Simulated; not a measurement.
Run report: In$_{3}$Pt$_{2}$, single-point calculation

The run: single-point calculation of In$_{3}$Pt$_{2}$ (P-3m1, 5 atoms in the cell). Method and program: DFT PBE, scalar-relativistic, plane waves, PAW, no spin polarisation.

The structure derives from a Materials Project entry. Figures and captions count atoms from 1; the log counts them from 0 in places.

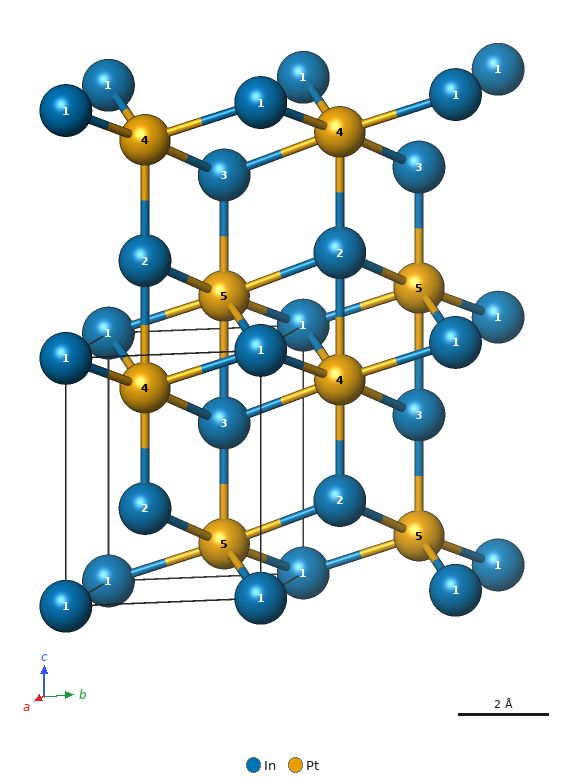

The structure (ball-and-stick view of the cell of the calculation, repeated 1 × 2 × 2, seen slightly off an axis; atoms are numbered from 1 in the order of the input). Near neighbours in the crystal (not all of them lie inside the picture): In has 6 Pt at 2.79 Å; In has 5 Pt at 2.72 to 2.86 Å; Pt has 8 In at 2.72 to 2.86 Å.

The input:
```yaml
crystal:
  lattice:
    - [4.5722574068, 0.0, 0.0]
    - [-2.2861287034, 3.9596910669, 0.0]
    - [0.0, 0.0, 5.57637613]
  atoms:
    - { symbol: In, position: [0.0, 0.0, 0.0] }
    - { symbol: In, position: [0.66666667, 0.33333333, 0.34967418] }
    - { symbol: In, position: [0.33333333, 0.66666667, 0.65032582] }
    - { symbol: Pt, position: [0.66666667, 0.33333333, 0.83717036] }
    - { symbol: Pt, position: [0.33333333, 0.66666667, 0.16282964] }
basis:
  ecutwfc: 500
  fft_grid_basis: typed
kpoints:
  mp_grid: { grid: [9, 9, 6] }
hamiltonian:
  xc: pbe
  pseudopotentials: { kind: paw }
scf:
  occupations: { method: gaussian, width: 0.05 }
  n_extra_bands: 6
output:
  forces: true
  stress: false
  eigenvalues: true
  bader: false
  write_density: false
  volumetric_format: npy
  band_densities:
    - { e_range: [-0.25, 0.25] }
    - { e_range: [-1.2, 0.0] }
    - { e_range: [0.0, 1.2] }
    - { e_range: [-10.41, -6.92] }
    - { e_range: [-6.92, -3.46] }
    - { e_range: [-15.01, -14.26] }
  dos:
    e_range: [-30, 8]
    de: 0.02
    method: { smearing: { sigma: 0.03, scheme: gaussian } }
    projected: { site_lists: { In: [In], Pt: [Pt] } }
checkpoint:
  read: start.run
  write: ck
  compress: false
  write_wavefunctions: false
  write_every: 100000
```

Machine: 2 threads of Intel Xeon @ 2.70GHz, 189 GiB of memory available, shared host.

Launched with:
```bash
dft run input.yaml --threads 2 --pin off --max-ram 4096MiB --backend cpu --events-out ev --progress --plain --runs-dir out
```

Output:
```
scf.n_extra_bands = 6 over 38 filled bands (N_el = 75.0): the run solves 44 bands
Engine: dft, x86_64-unknown-linux-gnu
Pseudopotentials: kind: paw
Pseudopotential: In, paw, valence charge 13, recommended cutoff 420 eV (normal), In.paw
Pseudopotential: Pt, paw, valence charge 18, recommended cutoff 420 eV (normal), Pt.paw
Functional definition: PBE
  parameter kappa = 0.804
  parameter beta = 0.06672455060314922
  exchange = pbe_x(kappa = kappa, mu = beta*pi^2/3)
  correlation = pbe_c(beta = beta)
Crystal: 5 atoms, lattice volume = 100.959 Å³
Basis set: ecut = 500 eV, 2571 PW (Γ), exchange–correlation on 72×72×90 points (8 copies of the dense FFT grid, shifted against one another)
Bands: 44, of which v1, the nominal top of the filled ones, is band 38 counted from 1 (37 counted from 0)
Symmetry: 12 space group operations
Space group: P-3m1 (ITA 164), of the structure as read, at distance tolerance 4.7e-5 Å
k-points: 62 of 486
Non-local potential: In, projectors of the file, l = 0: 2, l = 1: 2, l = 2: 2, l = 3: 2
Non-local potential: Pt, projectors of the file, l = 0: 3, l = 1: 2, l = 2: 2, l = 3: 1
PAW form: soft (Blöchl's): semilocal exchange-correlation on the pseudo side does not see the compensation charge
PAW one-centre angular grid: In, 590 points (default); XC on 64 Gauss nodes
PAW one-centre angular grid: Pt, 590 points (default); XC on 64 Gauss nodes
Initial density: read from a saved state, or passed on in memory by an earlier SCF of this step, an earlier step, the calling program or the single point that the run made first
Stability of the state it starts from, as read at its close in the unpolarized treatment: not read negative (Ritz values of 1 − χ₀K, real part plus size of imaginary part, from 0.99 to 1.4, by its mixing steps under the symmetry group of the SCF that read it)
Initial wavefunctions: pseudopotential atomic-orbital guess
Functional: x = pbe(κ = 0.804, μ = 0.2195149727645171), c = pbe(β = 0.06672455060314922)
iter 1 solved again at ethr=3.00e-8 eV; its pass at ethr=3.10e-3 eV (dr2=2.25e-5 eV) is discarded
SCF iter   1: F=—  HF=-41841.860783 eV  |F-HF|=—  |Δ(HF+E_count)|=         —  Δρ=3.83e-6  dr2=1.18e-8  ethr=3.00e-8  ⟨swp⟩=3.8  Hψ=18636  notcnv=0
preconditioner: auto → LDOS  [metal: Δε(μ)=0.043 eV  Ē_g=12.813 eV  σ=0.050 eV  W_gap=0.44  n_scr=22 (ndim 8)  ℏωp=28.4 eV  f_vac=0.032  D(μ)=2.04/eV (n_scr^D=8)  β→1.0]
SCF iter   2: F=-41841.860783 eV  HF=-41841.860783 eV  |F-HF|=2.26e-9  |Δ(HF+E_count)|=   2.38e-8  Δρ=1.99e-6  dr2=3.61e-9  ethr=1.58e-11  ⟨swp⟩=7.6  Hψ=11764  notcnv=0
SCF 1 converged in 2 iterations: F = -41841.860783 eV  dr2 = 3.61e-9
  greatest PAW one-centre occupation: 1.000 electrons in one spin orbital (limit 2), on the Pt atom at site 4 (counted from 0), in its partial waves of l = 0
SCF converged after 2 iterations
Free energy (F): -41841.860783 eV
Harris-Foulkes:  -41841.860783 eV  (|F-HF|=2.26e-9)
Internal energy: -41841.858227 eV  (E = F + TS)
E sigma→0 (E₀):  -41841.859505 eV
Entropy (-TS):   -0.002556 eV (-0.511 meV/atom)
Fermi energy:    15.133699 eV
--- Per-component energies (eV) ---
  E_band       = -444.420548
  E_kinetic    = 2012.428527
  E_local      = -7337.034008  (includes V_loc(G=0)·N_el)
  E_nonlocal   = 1501.580902
  E_hartree    = 2889.768123
  E_xc         = -1171.818686
  E_vxc        = -907.085705  (∫ρ·V_xc dr)
  E_paw        = -31376.791164  (= ΣΔE_a)
  E_vpaw       = -1493.846843  (= ΣTr[D̂ρ^β])
  E_aug_tail   = 0.000314  (compensation charges beyond the density's cutoff)
  E_ewald      = -8359.992234
  E_smearing   = -0.002556  (= −TS)
  E_closure    = 0.000000  (closes the sum)
  Σ components = -41841.860783   (vs F -41841.860783, Δ=0.00e0)
--- Forces (eV/Å), atoms counted from 1 ---
  atom   1  In     0.00000000     0.00000000     0.00000000
  atom   2  In    -0.00000000     0.00000000     0.01769826
  atom   3  In     0.00000000    -0.00000000    -0.01769826
  atom   4  Pt    -0.00000000    -0.00000000     0.04181656
  atom   5  Pt    -0.00000000     0.00000000    -0.04181656
  max |Σ_I F_I| component: 3.24e-17 eV/Å
--- Band table (eV; the first three rows and the last of 62) ---
  k-point 0: bands = ["-83.2972", "-83.2954", "-37.5768", "-37.5575", "-37.5498", "-37.5498", "-37.5290", "-37.5290", "0.1522", "0.1522", "0.3337", "0.3386", "0.3708", "0.3708", "0.3992", "0.3992", "0.5734", "0.5734", "0.6168", "0.6603", "0.6603", "0.7154", "0.7154", "4.7471", "8.7548", "9.5488", "10.4720", "10.4720", "11.2621", "11.2621", "11.9372", "11.9372", "12.7978", "12.7978", "13.3104", "13.5378", "16.8176", "16.8176", "17.1417", "17.3240", "18.8363", "18.8363", "19.8608", "20.1209"]
  k-point 1: bands = ["-83.2972", "-83.2954", "-37.5769", "-37.5576", "-37.5498", "-37.5498", "-37.5290", "-37.5290", "0.1720", "0.1720", "0.3116", "0.3454", "0.3454", "0.3902", "0.4314", "0.4314", "0.5188", "0.5188", "0.6181", "0.6409", "0.6409", "0.7669", "0.7669", "4.8907", "8.1923", "9.8267", "10.4053", "10.4053", "11.2126", "11.2126", "12.0369", "12.0369", "12.5253", "12.7995", "12.7995", "14.7018", "16.6924", "16.9682", "16.9682", "17.7390", "18.8780", "18.8780", "19.3595", "20.0236"]
  k-point 2: bands = ["-83.2972", "-83.2954", "-37.5770", "-37.5580", "-37.5498", "-37.5498", "-37.5290", "-37.5290", "0.2283", "0.2283", "0.3075", "0.3221", "0.3221", "0.4165", "0.4165", "0.4585", "0.4707", "0.4707", "0.6156", "0.6234", "0.6234", "0.8224", "0.8224", "5.2987", "7.2607", "10.1019", "10.2885", "10.2885", "11.1187", "11.1187", "12.0451", "12.2544", "12.2544", "12.7601", "12.7601", "15.5313", "16.7440", "17.3392", "17.3392", "18.4224", "18.7036", "18.9875", "18.9875", "19.8360"]
  k-point 61: bands = ["-83.2963", "-83.2963", "-37.5726", "-37.5726", "-37.5532", "-37.5345", "-37.5345", "-37.5262", "0.3293", "0.3293", "0.3363", "0.3664", "0.3664", "0.4001", "0.4630", "0.4630", "0.4689", "0.5598", "0.5852", "0.5852", "0.5999", "0.5999", "0.6817", "8.5336", "9.0392", "9.0392", "9.3536", "9.3536", "10.6067", "11.3186", "11.3394", "11.3394", "12.1329", "12.5937", "12.5937", "13.0301", "13.0301", "13.0431", "15.0882", "20.7886", "20.8150", "20.8150", "21.8713", "21.8713"]
--- Band densities, each state counted as filled ---
  window                                       electrons  max residual (eV)  cut levels
  e_range: [-0.25, 0.25]                        0.641975             4.2e-4           0
  e_range: [-1.2, 0]                            2.082305             2.4e-6           0
  e_range: [0, 1.2]                             1.633745             4.9e-4           0
  e_range: [-10.41, -6.92]                      2.736626             2.1e-6           0
  e_range: [-6.92, -3.46]                      12.687243             2.3e-6           0
  e_range: [-15.01, -14.26]                    30.000000             2.2e-6           0
```

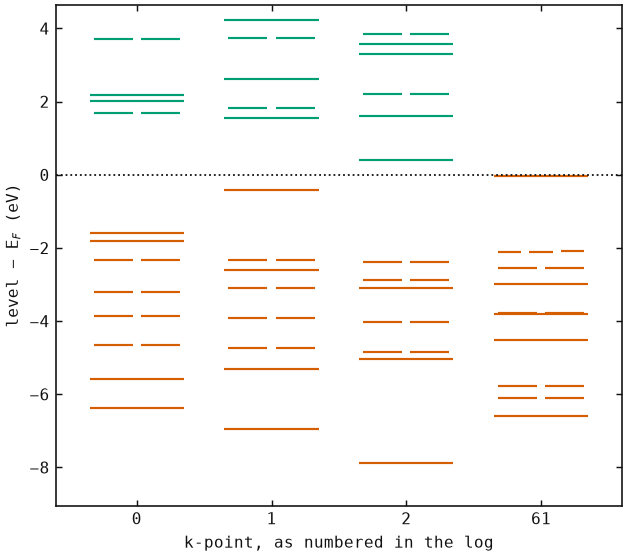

Kohn–Sham levels near the Fermi level (dotted) at the few k-points that the log prints; levels within 0.02 eV of each other stand side by side. The system is metallic on the full mesh.

Results in brief:

- outcome: converged
- space group (tolerance 0.01 Å): P-3m1 (164)
- electrons treated: 75
- free energy: −41841.8608 eV
- Fermi energy: 15.134 eV
- gap on the k-point mesh: none (metallic)
- largest force (length of the vector): 0.042 eV/Å
- wall time: 8.8 s (CPU time 16 s)
- peak memory: 0.59 GiB

Remarks:

Spin–orbit coupling is left out, which matters for Pt.
